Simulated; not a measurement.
# From density of states to photoemission: MoTe₂

MoTe₂ (space group P6₃/mmc, No. 194), with a = 3.518 Å and c = 13.974 Å. Calculated with the PBEsol functional (a plane-wave cutoff of 420 eV and 12 × 12 × 2 k-points); the density of states was taken on 12 × 12 × 4 k-points. Each shell's density of states is weighted with its atomic cross section and its angular factor (linearly polarised light, analyser at 0°) and broadened (Gaussian of 0.15 eV, Lorentzian of 0.2 eV growing by 0.05 eV per eV of depth).

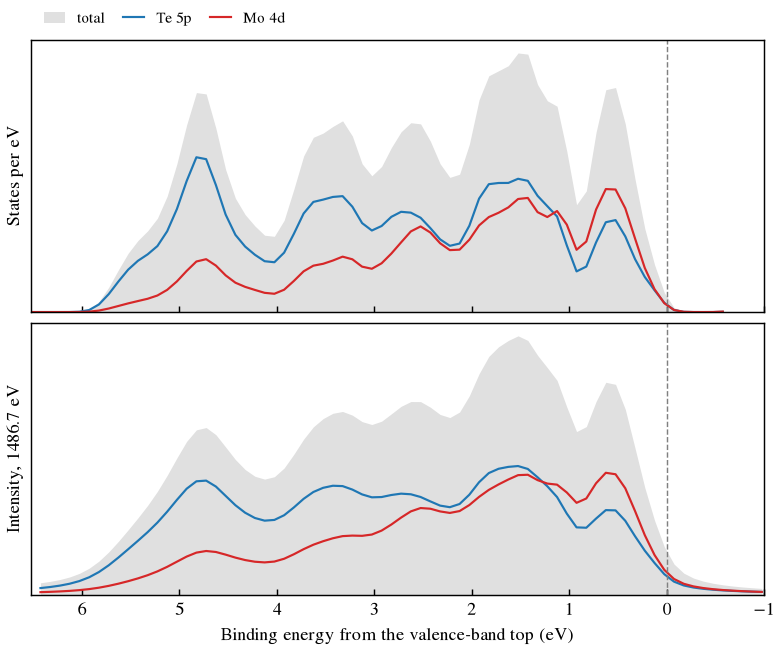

Of the intensity that the plotted states yield at 1486.7 eV no shell's share differs by more than 8 points from its share of the states, so the spectrum follows the density of states. In the plot the spectrum peaks at 0.6 eV (Mo 4d, 57 %), 1.5 eV (Te 5p, 50 %), 2.6 eV (Te 5p, 52 %), 3.3 eV (Te 5p, 59 %) and 4.7 eV (Te 5p, 68 %). Another strong line lies outside the plot: Te 5s at 10.8 eV.

Measured spectra hold satellites and a background too, and their peaks are shifted by self-energy effects. Spin–orbit coupling is left out; with Te it would split and shift some states.

Run time: 12 s on 4 threads of Arm Neoverse V2, shared host (SCF and DOS, PBEsol, Te2Mo, 6 atoms, k-mesh 12×12×2, cutoff 420 eV, dense mesh 12×12×4).
